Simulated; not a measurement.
**MnGa2S4: which magnetic order is lowest**

A self-consistent run ends on one state, which hangs on the start. Several orders of MnGa2S4 are therefore started and their energies compared.

Program: an electronic-structure code. Level of theory: PBEsol with U = 2.4 eV on Mn d; plane-wave spin-polarised DFT, collinear, default PAW files, self-consistent single point. Results are calculated unless marked as measured.

## (1) The structure

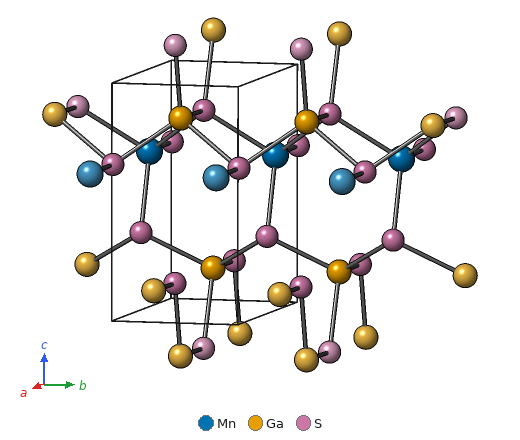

Start, viewed slightly off an axis; manganese blue, gallium orange, sulfur pink. 1×2×1 cells are drawn. Some periodic images of atoms are drawn too.

Coordinates:

```cif
data_structure
_symmetry_space_group_name_H-M 'Pm'
_symmetry_Int_Tables_number 6
_cell_length_a 6.2370
_cell_length_b 3.7096
_cell_length_c 6.7784
_cell_angle_alpha 90.000
_cell_angle_beta 90.332
_cell_angle_gamma 90.000
_cell_volume 156.83
loop_
_atom_site_label
_atom_site_type_symbol
_atom_site_symmetry_multiplicity
_atom_site_Wyckoff_symbol
_atom_site_fract_x
_atom_site_fract_y
_atom_site_fract_z
_atom_site_occupancy
Mn1 Mn 1 a 0.36702 0.00000 0.65251 1
Ga1 Ga 1 b 0.90160 0.50000 0.85120 1
Ga2 Ga 1 b 0.35436 0.50000 0.16873 1
S1 S 1 a 0.98345 0.00000 0.65630 1
S2 S 1 a 0.50783 0.00000 0.32459 1
S3 S 1 b 0.51296 0.50000 0.84691 1
S4 S 1 b 0.99778 0.50000 0.16575 1
```

## (2) Run 1 (ferro +)

The first start has every moment pointing the same way.

input.yaml reads:

```yaml
crystal:
  lattice:
    - [6.237038, 0.0, 0.0]
    - [0.0, 3.709567, 0.0]
    - [-0.039291, 0.0, 6.778263]
  atoms:
    - { symbol: Mn, position: [0.367017, 0.0, 0.65251], spin: 4.5 }
    - { symbol: Ga, position: [0.901603, 0.5, 0.851202] }
    - { symbol: Ga, position: [0.354356, 0.5, 0.168727] }
    - { symbol: S, position: [0.983447, 0.0, 0.656303] }
    - { symbol: S, position: [0.507831, 0.0, 0.324593] }
    - { symbol: S, position: [0.512963, 0.5, 0.846913] }
    - { symbol: S, position: [0.997783, 0.5, 0.165751] }
magnetization:
  spin_polarized: true
kpoints:
  mp_grid: { grid: [6, 8, 6] }
hamiltonian:
  xc: pbesol
  hubbard:
    sites: [{ species: Mn, l: d, u_eff: 2.4 }]
    projectors: ortho-atomic
scf:
  occupations: { method: fermi_dirac, width: 0.1 }
checkpoint:
  write: ground.run
  compress: false
  write_wavefunctions: false
  write_every: 100000
```

On the command line:

```console
$ dft run input.yaml --threads 4 --pin off --max-ram 8192MiB --backend cpu --events-out ev --progress --plain --runs-dir out
```

Numbers of over 12 decimals in the logs are rounded to 6 here.

The program printed:

```text
Engine: dft, aarch64-unknown-linux-gnu
Pseudopotentials: kind: paw
Pseudopotential: Mn, paw, valence charge 15, recommended cutoff 420 eV (normal), Mn.paw
Pseudopotential: Ga, paw, valence charge 13, recommended cutoff 420 eV (normal), Ga.paw
Pseudopotential: S, paw, valence charge 6, recommended cutoff 420 eV (normal), S.paw
Functional definition: PBEsol
  exchange = pbesol_x
  correlation = pbesol_c
Crystal: 7 atoms, lattice volume = 156.827 Å³
Basis set: ecut = 420 eV, 3055 PW (Γ)
Bands: 42, of which v1, the nominal top of the filled ones, is band 33 counted from 1 (32 counted from 0)
Symmetry: 2 space group operations
Space group: Pm (ITA 6), of the structure as read, at distance tolerance 5.4e-5 Å
Magnetic group: BNS 6.18 (UNI 25), of the structure as read, at distance tolerance 5.4e-5 Å
k-points: 100 of 288 (time reversal used)
Non-local potential: Mn, projectors of the file, l = 0: 3, l = 1: 2, l = 2: 3, l = 3: 1
Non-local potential: Ga, projectors of the file, l = 0: 2, l = 1: 2, l = 2: 3, l = 3: 1
Non-local potential: S, projectors of the file, l = 0: 2, l = 1: 2, l = 2: 2
PAW form: soft (Blöchl's): semilocal exchange-correlation on the pseudo side does not see the compensation charge
PAW frozen core: Mn, regenerated for the run's functional, and the local potential with it (the file was generated under x = pbe(κ = 0.804, μ = 0.219515), c = pbe(β = 0.066725))
PAW frozen core: Ga, regenerated for the run's functional, and the local potential with it (the file was generated under x = pbe(κ = 0.804, μ = 0.219515), c = pbe(β = 0.066725))
PAW frozen core: S, regenerated for the run's functional, and the local potential with it (the file was generated under x = pbe(κ = 0.804, μ = 0.219515), c = pbe(β = 0.066725))
PAW one-centre angular grid: Mn, 590 points (default); XC on 64 Gauss nodes
PAW one-centre angular grid: Ga, 590 points (default); XC on 64 Gauss nodes
PAW one-centre angular grid: S, 110 points (default); XC on 64 Gauss nodes
Initial density: superposition of atomic densities (chi_scale 0.1, normalization cell, long waves kept (reshape's long-wave potential 0.10 eV rms))
Starting moments: Σ|m| = 4.5 μB on 1 of 7 sites
Initial wavefunctions: pseudopotential atomic-orbital guess
Functional: x = pbesol(κ = 0.804, μ = 0.123457), c = pbesol(β = 0.046)
SCF iter   1: F=—  HF=-14898.978417 eV  |F-HF|=—  |Δ(HF+E_count)|=         —  Δρ=2.58e-2 (↑2.58e-2 ↓2.43e-2)  dr2=5.41e0  dr2_m=6.64e-2  M=4.975 μB ∫|m|=4.977 μB  β_m=1.00  ethr=3.10e-3  ⟨swp⟩=6.5  Hψ=32430  notcnv=0
preconditioner: auto → Resta (q_TF=auto, 2.356 Å⁻¹)  ε∞=4.8  [insulator: Δε(μ)=0.343 eV  Ē_g=11.547 eV  σ=0.100 eV  W_gap=0.69  n_scr=38 (ndim 8)  ℏωp=22.4 eV  f_vac=0.010  D(μ)=0.41/eV (n_scr^D=0)  ε∞_Penn≈4.8]
spin=Collinear: Resta preconditioning applied to the charge; magnetization (m = ρ↑ − ρ↓) channel mixes plain (no charge-response kernel on spin).
SCF iter   2: F=—  HF=-14898.408198 eV  |F-HF|=—  |Δ(HF+E_count)|=   5.70e-1  Δρ=1.41e-2 (↑1.41e-2 ↓1.32e-2)  dr2=1.36e0  dr2_m=3.11e-2  M=5.000 μB ∫|m|=5.019 μB  β_m=1.00  ethr=3.10e-3  ⟨swp⟩=3.5  Hψ=18802  notcnv=0  defer=348
SCF iter   3: F=—  HF=-14898.167316 eV  |F-HF|=—  |Δ(HF+E_count)|=   2.41e-1  Δρ=7.72e-3 (↑7.72e-3 ↓7.42e-3)  dr2=3.61e-1  dr2_m=1.91e-3  M=5.000 μB ∫|m|=5.034 μB  β_m=1.00  ethr=2.10e-3  ⟨swp⟩=2.8  Hψ=11884  notcnv=0  defer=292
SCF iter   4: F=—  HF=-14898.140481 eV  |F-HF|=—  |Δ(HF+E_count)|=   2.68e-2  Δρ=2.48e-3 (↑2.48e-3 ↓2.38e-3)  dr2=3.87e-2  dr2_m=2.18e-4  M=4.999 μB ∫|m|=5.045 μB  β_m=1.00  ethr=5.55e-4  ⟨swp⟩=2.7  Hψ=14518  notcnv=0  defer=256
SCF iter   5: F=—  HF=-14898.161276 eV  |F-HF|=—  |Δ(HF+E_count)|=   2.08e-2  Δρ=7.64e-4 (↑7.64e-4 ↓7.21e-4)  dr2=4.27e-3  dr2_m=2.10e-5  M=4.999 μB ∫|m|=5.048 μB  β_m=0.30  ethr=5.96e-5  ⟨swp⟩=2.9  Hψ=14938  notcnv=0  defer=231
Mixer restart at iter 5: flushing history
spin-set hold released at iteration 5 (site moments contracting): the magnetisation degrees of freedom join the quasi-Newton model from the next iteration; the mixer history was flushed
SCF iter   6: F=—  HF=-14898.170412 eV  |F-HF|=—  |Δ(HF+E_count)|=   9.14e-3  Δρ=5.83e-4 (↑5.83e-4 ↓5.71e-4)  dr2=2.90e-3  dr2_m=1.40e-5  M=4.999 μB ∫|m|=5.049 μB  β_m=0.64  ethr=6.57e-6  ⟨swp⟩=2.0  Hψ=9767  notcnv=0  defer=228
SCF iter   7: F=—  HF=-14898.180877 eV  |F-HF|=—  |Δ(HF+E_count)|=   1.05e-2  Δρ=3.11e-4 (↑3.11e-4 ↓2.96e-4)  dr2=6.04e-4  dr2_m=1.55e-6  M=4.999 μB ∫|m|=5.049 μB  β_m=0.56  ethr=4.46e-6  ⟨swp⟩=2.0  Hψ=14655  notcnv=0  defer=228
SCF iter   8: F=—  HF=-14898.180742 eV  |F-HF|=—  |Δ(HF+E_count)|=   1.36e-4  Δρ=1.27e-4 (↑1.27e-4 ↓1.20e-4)  dr2=1.80e-4  dr2_m=2.68e-6  M=4.999 μB ∫|m|=5.050 μB  β_m=0.78  ethr=9.30e-7  ⟨swp⟩=2.6  Hψ=15828  notcnv=0  defer=211
SCF iter   9: F=—  HF=-14898.180921 eV  |F-HF|=—  |Δ(HF+E_count)|=   1.79e-4  Δρ=6.67e-5 (↑6.67e-5 ↓4.32e-5)  dr2=2.46e-5  dr2_m=3.74e-7  M=4.999 μB ∫|m|=5.050 μB  β_m=0.76  ethr=2.77e-7  ⟨swp⟩=2.0  Hψ=11453  notcnv=0  defer=211
SCF iter  10: F=—  HF=-14898.180937 eV  |F-HF|=—  |Δ(HF+E_count)|=   1.59e-5  Δρ=5.12e-5 (↑5.12e-5 ↓3.19e-5)  dr2=9.11e-6  dr2_m=2.25e-7  M=4.999 μB ∫|m|=5.050 μB  β_m=0.62  ethr=3.79e-8  ⟨swp⟩=2.0  Hψ=14935  notcnv=0  defer=210
SCF iter  11: F=—  HF=-14898.180936 eV  |F-HF|=—  |Δ(HF+E_count)|=   7.25e-7  Δρ=7.24e-6 (↑5.67e-6 ↓7.24e-6)  dr2=2.96e-7  dr2_m=1.34e-8  M=4.999 μB ∫|m|=5.050 μB  β_m=0.81  ethr=1.40e-8  ⟨swp⟩=2.0  Hψ=14388  notcnv=0  defer=210
SCF iter  12: F=-14898.180937 eV  HF=-14898.180937 eV  |F-HF|=3.43e-8  |Δ(HF+E_count)|=   5.48e-7  Δρ=1.63e-6 (↑1.63e-6 ↓1.50e-6)  dr2=2.20e-8  dr2_m=1.59e-10  M=4.999 μB ∫|m|=5.050 μB  ethr=1.54e-10  ⟨swp⟩=3.0  Hψ=17576  notcnv=0
SCF 1 converged in 12 iterations: F = -14898.180937 eV  dr2 = 2.20e-8
  greatest PAW one-centre occupation: 1.003 electrons in one spin orbital (limit 2), on the Mn atom at site 0 (counted from 0), in its partial waves of l = 1
SCF converged after 12 iterations
Magnetization: 4.9992 μB (34.9996 up, 30.0004 down)
Absolute magnetization: 5.0486 μB (∫|ρ↑−ρ↓|, with the PAW one-centre terms)
Spin contamination: 0.0178 ħ² per cell (⟨S²⟩ above its minimum at these occupations)
Per-site moments (μB) at R_I (Å): [(4.189651, 0.986959), (0.012044, 0.912270), (0.012997, 0.917373), (0.019389, 0.963337), (0.022463, 0.963964), (0.044652, 0.990173), (0.0098403, 0.912270)]
Free energy (F): -14898.180937 eV
Harris-Foulkes:  -14898.180937 eV  (|F-HF|=3.43e-8)
Internal energy: -14898.179839 eV  (E = F + TS)
E sigma→0 (E₀):  -14898.180388 eV
Entropy (-TS):   -0.001098 eV (-0.157 meV/atom)
Fermi energy:    6.281746 eV
--- Per-component energies (eV) ---
  E_band       = -575.566455
  E_kinetic    = 952.281365
  E_local      = -8158.065348  (includes V_loc(G=0)·N_el)
  E_nonlocal   = 1223.520488
  E_hartree    = 3585.567224
  E_xc         = -628.131742
  E_vxc        = -602.632851  (∫ρ·V_xc dr)
  E_hubbard    = 0.486615  (on-site DFT+U / exact-exchange correction)
  E_vhub       = -5.431574  (the Hubbard potential's part of the band-sum identity)
  E_paw        = -7516.614574  (= ΣΔE_a)
  E_vpaw       = -1156.371068  (= ΣTr[D̂ρ^β])
  E_aug_tail   = -0.000240  (compensation charges beyond the density's cutoff)
  E_ewald      = -4359.367030
  E_core_change = 2.143403  (= ΣΔE_core)
  E_smearing   = -0.001098  (= −TS)
  E_closure    = 0.000000  (closes the sum)
  Σ components = -14898.180937   (vs F -14898.180937, Δ=0.00e0)
Occupation matrices written to <dir>
```

Wall time 36 s (4 threads of Arm Neoverse V2, shared host); peak memory 1.3 GiB; 2.4 min of CPU time.

Reading the cycles: dr2 is the Hartree energy of the density residual (eV), the measure of convergence; HF is the Harris–Foulkes estimate of the energy, which meets the free energy F at convergence.

Site moment by atom:

```
atom  site moment (μB)
 Mn1              4.19
 Ga2              0.01
 Ga3              0.01
  S4              0.02
  S5              0.02
  S6              0.04
  S7              0.01
```

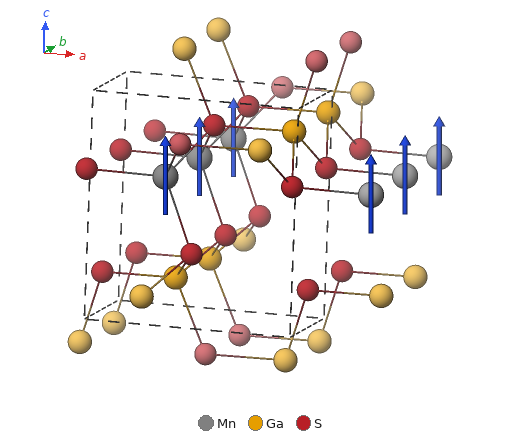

Site moment as arrows, the longest 4.19 μB. Up and down stand for the sign. Arrows give size and sign along the axis of quantisation, drawn up and down the page. 1×2×1 cells are drawn. Some periodic images of atoms are drawn too.

The run ends ferromagnetic, with moments up to 4.19 μB.

## (3) Order 2, typed as antiferro q=(1/2,1/2,0) +−

Wavevectors q are in fractions of the reciprocal vectors of the first cell as typed.

Now an order with opposed moments, at the same cutoff and smearing.

To compare like with like, the orbital state of the lowest run so far is carried over.

The cell is doubled to 14 atoms to hold this order.

input.yaml reads:

```yaml
crystal:
  lattice:
    - [12.474076, 0.0, 0.0]
    - [6.237038, 3.709567, 0.0]
    - [-0.039291, 0.0, 6.778263]
  atoms:
    - { symbol: Mn, position: [0.1835085, 0.0, 0.65251], spin: 4.5 }
    - { symbol: Mn, position: [0.6835085, 0.0, 0.65251], spin: -4.5 }
    - { symbol: Ga, position: [0.2008015, 0.5, 0.851202] }
    - { symbol: Ga, position: [0.7008015, 0.5, 0.851202] }
    - { symbol: Ga, position: [0.927178, 0.5, 0.168727] }
    - { symbol: Ga, position: [0.427178, 0.5, 0.168727] }
    - { symbol: S, position: [0.4917235, 0.0, 0.656303] }
    - { symbol: S, position: [0.9917235, 0.0, 0.656303] }
    - { symbol: S, position: [0.2539155, 0.0, 0.324593] }
    - { symbol: S, position: [0.7539155, 0.0, 0.324593] }
    - { symbol: S, position: [0.0064815, 0.5, 0.846913] }
    - { symbol: S, position: [0.5064815, 0.5, 0.846913] }
    - { symbol: S, position: [0.2488915, 0.5, 0.165751] }
    - { symbol: S, position: [0.7488915, 0.5, 0.165751] }
magnetization:
  spin_polarized: true
kpoints:
  mp_grid: { grid: [5, 10, 5] }
hamiltonian:
  xc: pbesol
  hubbard:
    occupation_matrices:
      a0_more:
        matrix:
          - [0.9888, -0.004, 0.0, 0.0018, 0.0]
          - [-0.004, 0.9911, 0.0, -0.0011, 0.0]
          - [0.0, 0.0, 0.9887, 0.0, 0.0024]
          - [0.0018, -0.0011, 0.0, 0.9883, 0.0]
          - [0.0, 0.0, 0.0024, 0.0, 0.9903]
      a0_less:
        matrix:
          - [0.0946, 0.0208, 0.0, -0.0243, 0.0]
          - [0.0208, 0.0762, 0.0, 0.0245, 0.0]
          - [0.0, 0.0, 0.0782, 0.0, -0.0336]
          - [-0.0243, 0.0245, 0.0, 0.0894, 0.0]
          - [0.0, 0.0, -0.0336, 0.0, 0.0519]
    sites:
      - { site: 0, l: d, u_eff: 2.4, starting_ns: [{ spin: up, occupation_matrix: a0_more }, { spin: down, occupation_matrix: a0_less }] }
      - { site: 1, l: d, u_eff: 2.4, starting_ns: [{ spin: up, occupation_matrix: a0_less }, { spin: down, occupation_matrix: a0_more }] }
    projectors: ortho-atomic
scf:
  occupations: { method: fermi_dirac, width: 0.1 }
  lower_state_search: "off"
checkpoint:
  write: ground.run
  compress: false
  write_wavefunctions: false
  write_every: 100000
```

The program printed:

```text
[...]
Crystal: 14 atoms, lattice volume = 313.653 Å³
Basis set: ecut = 420 eV, 6111 PW (Γ)
Bands: 84, of which v1, the nominal top of the filled ones, is band 65 counted from 1 (64 counted from 0)
Symmetry: 2 space group operations
[...]
k-points: 78 of 250 (time reversal used)
[...]
Starting moments: Σ|m| = 9 μB on 2 of 14 sites
Starting magnetic order: antiferromagnet; a translation exchanges its spin sublattices: spin-degenerate at every k-point
[...]
SCF iter   1: F=—  HF=-29798.221080 eV  |F-HF|=—  |Δ(HF+E_count)|=         —  Δρ=2.57e-2 (↑2.57e-2 ↓2.57e-2)  dr2=1.16e1  dr2_m=1.14e-1  M=0.000 μB ∫|m|=9.304 μB  β_m=1.00  ethr=3.10e-3  ⟨swp⟩=5.7  Hψ=24040  notcnv=0  defer=133
[...]
SCF iter  12: F=-29796.476515 eV  HF=-29796.476515 eV  |F-HF|=7.50e-8  |Δ(HF+E_count)|=   1.02e-6  Δρ=2.00e-6 (↑2.00e-6 ↓2.00e-6)  dr2=5.61e-8  dr2_m=1.37e-9  M=0.000 μB ∫|m|=9.735 μB  ethr=7.69e-11  ⟨swp⟩=2.0  Hψ=17871  notcnv=0
SCF 1 converged in 12 iterations: F = -29796.476515 eV  dr2 = 5.61e-8
[...]
SCF converged after 12 iterations
Magnetization: 0.0000 μB (65.0000 up, 65.0000 down)
Absolute magnetization: 9.7363 μB (∫|ρ↑−ρ↓|, with the PAW one-centre terms)
[...]
Per-site moments (μB) at R_I (Å): [(4.157369, 0.986959), (-4.157369, 0.986959), (2.596946435926292e-16, 0.912270), (-2.3610558188530175e-16, 0.912270), (1.5770334422277137e-17, 0.917373), (-4.174114084586375e-17, 0.917373), (-0.014411, 0.963337), (0.014411, 0.963337), (0.00446158, 0.963964), (-0.00446158, 0.963964), (5.020239164851554e-17, 0.990173), (2.1219791255123167e-16, 0.990173), (-1.5439178421768342e-16, 0.912270), (5.66911349359212e-17, 0.912270)]
Free energy (F): -29796.476515 eV
[...]
Internal energy: -29796.475650 eV  (E = F + TS)
E sigma→0 (E₀):  -29796.476083 eV
Entropy (-TS):   -0.000865 eV (-0.062 meV/atom)
Fermi energy:    6.371811 eV
[...]
--- Specified on-site occupations, and those of the state reported ---
  electrons in the specified blocks: 10.6750 specified, 10.7099 found
  site 0 (l=d) ↓: largest change of an orbital's occupation 0.0154; electrons 0.3903 specified, 0.4153 found; spectral distance 0.0150
  site 1 (l=d) ↑: largest change of an orbital's occupation 0.0154; electrons 0.3903 specified, 0.4153 found; spectral distance 0.0150
[...]
Occupation matrices written to <dir>
```

The job ended after 65 s (4 threads; peak memory 3.1 GiB).

Site moment by atom:

```
atom  site moment (μB)
 Mn1              4.16
 Mn2             -4.16
 Ga3              0.00
 Ga4              0.00
 Ga5              0.00
 Ga6              0.00
  S7             -0.01
  S8              0.01
  S9              0.00
 S10              0.00
 S11              0.00
 S12              0.00
 S13              0.00
 S14              0.00
```

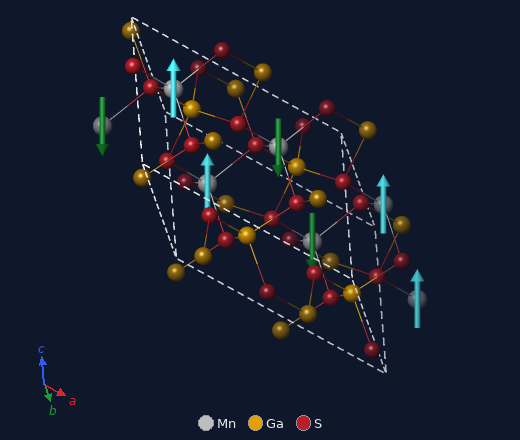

Site moment as arrows, the longest 4.16 μB. Up and down stand for the sign. Arrows give size and sign along the axis of quantisation, drawn up and down the page. The two directions have two colours. Some periodic images of atoms are drawn too.

The run ends antiferromagnetic, with moments up to 4.16 μB, 8.19 meV an atom below the first run in free energy.

## (4) Order 3, typed as antiferro q=(0,1/2,0) +−

A self-consistent run from these starting moments shows which magnetic state they lead to.

To compare like with like, the orbital state of the lowest run so far is carried over.

This order needs a doubled cell of 14 atoms.

This run holds the same structure in another cell (a 12.474 → 6.237 Å, b 7.257 → 7.419 Å, α 90.3 → 90.0°, γ 30.7 → 90.0°).

input.yaml reads:

```yaml
crystal:
  lattice:
    - [6.237038, 0.0, 0.0]
    - [0.0, 7.419134, 0.0]
    - [-0.039291, 0.0, 6.778263]
  atoms:
    - { symbol: Mn, position: [0.367017, 0.0, 0.65251], spin: 4.5 }
    - { symbol: Mn, position: [0.367017, 0.5, 0.65251], spin: -4.5 }
    - { symbol: Ga, position: [0.901603, 0.25, 0.851202] }
    - { symbol: Ga, position: [0.901603, 0.75, 0.851202] }
    - { symbol: Ga, position: [0.354356, 0.25, 0.168727] }
    - { symbol: Ga, position: [0.354356, 0.75, 0.168727] }
    - { symbol: S, position: [0.983447, 0.0, 0.656303] }
    - { symbol: S, position: [0.983447, 0.5, 0.656303] }
    - { symbol: S, position: [0.507831, 0.0, 0.324593] }
    - { symbol: S, position: [0.507831, 0.5, 0.324593] }
    - { symbol: S, position: [0.512963, 0.25, 0.846913] }
    - { symbol: S, position: [0.512963, 0.75, 0.846913] }
    - { symbol: S, position: [0.997783, 0.25, 0.165751] }
    - { symbol: S, position: [0.997783, 0.75, 0.165751] }
magnetization:
  spin_polarized: true
kpoints:
  mp_grid: { grid: [6, 4, 6] }
hamiltonian:
  xc: pbesol
  hubbard:
    occupation_matrices:
      a0_more:
        matrix:
          - [0.9879, -0.0037, 0.0, 0.0009, 0.0]
          - [-0.0037, 0.9906, 0.0, -0.0009, 0.0]
          - [0.0, 0.0, 0.9856, 0.0, 0.0044]
          - [0.0009, -0.0009, 0.0, 0.987, 0.0]
          - [0.0, 0.0, 0.0044, 0.0, 0.9885]
      a0_less:
        matrix:
          - [0.0981, 0.0192, 0.0, -0.0213, 0.0]
          - [0.0192, 0.079, 0.0, 0.0225, 0.0]
          - [0.0, 0.0, 0.0885, 0.0, -0.0407]
          - [-0.0213, 0.0225, 0.0, 0.0922, 0.0]
          - [0.0, 0.0, -0.0407, 0.0, 0.0575]
    sites:
      - { site: 0, l: d, u_eff: 2.4, starting_ns: [{ spin: up, occupation_matrix: a0_more }, { spin: down, occupation_matrix: a0_less }] }
      - { site: 1, l: d, u_eff: 2.4, starting_ns: [{ spin: up, occupation_matrix: a0_less }, { spin: down, occupation_matrix: a0_more }] }
    projectors: ortho-atomic
scf:
  occupations: { method: fermi_dirac, width: 0.1 }
  lower_state_search: "off"
checkpoint:
  write: ground.run
  compress: false
  write_wavefunctions: false
  write_every: 100000
```

The program printed:

```text
[...]
Crystal: 14 atoms, lattice volume = 313.653 Å³
Basis set: ecut = 420 eV, 6135 PW (Γ)
Bands: 84, of which v1, the nominal top of the filled ones, is band 65 counted from 1 (64 counted from 0)
Symmetry: 2 space group operations
[...]
k-points: 60 of 144 (time reversal used)
[...]
Starting moments: Σ|m| = 9 μB on 2 of 14 sites
[...]
Free energy (F): -29796.479193 eV
[...]
Internal energy: -29796.478247 eV  (E = F + TS)
E sigma→0 (E₀):  -29796.478720 eV
Entropy (-TS):   -0.000946 eV (-0.068 meV/atom)
Fermi energy:    6.367955 eV
[...]
--- Specified on-site occupations, and those of the state reported ---
  electrons in the specified blocks: 10.7098 specified, 10.7117 found
[...]
Occupation matrices written to <dir>
[key lines of the parts left out:]
SCF converged after 12 iterations
Magnetization: 0.0000 μB (65.0000 up, 65.0000 down)
```

Run time: 47 s. Hardware: 4 threads; peak memory 2.4 GiB.

Site moment by atom:

```
atom  site moment (μB)
 Mn1              4.16
 Mn2             -4.16
 Ga3              0.00
 Ga4              0.00
 Ga5              0.00
 Ga6              0.00
  S7              0.01
  S8             -0.01
  S9              0.01
 S10             -0.01
 S11              0.00
 S12              0.00
 S13              0.00
 S14              0.00
```

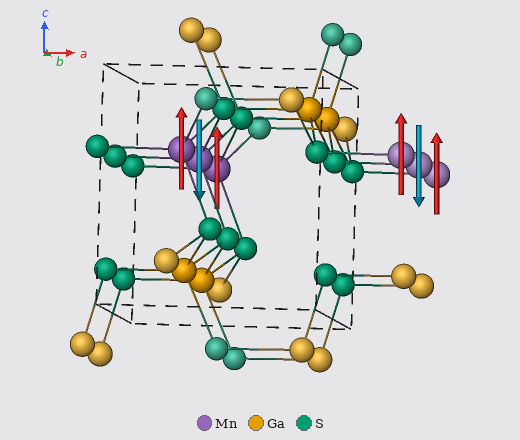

Site moment as arrows, the longest 4.16 μB. Up and down stand for the sign. Arrows give size and sign along the axis of quantisation, drawn up and down the page. The two directions have two colours. Some periodic images of atoms are drawn too.

The run ends antiferromagnetic, with moments up to 4.16 μB, 8.38 meV an atom below the first run in free energy.

[end of part 1 of 2]

[Logs and program files are shortened in this print: banners, set-up blocks, solver, clock and traceback lines can be left out without a mark of their own.]

[Logs are printed without paths, hosts, clocks, repeated set-up lines and the standing remarks that a program may print on its own settings, such as how far it seeks lower states.]

[Hosts, paths, dates, database ids (printed as entryN), source tags and the programs' standing remarks are cut or masked in the printed files.]

[Where a cell is said to come from a database of computed structures, the database is the Materials Project.]
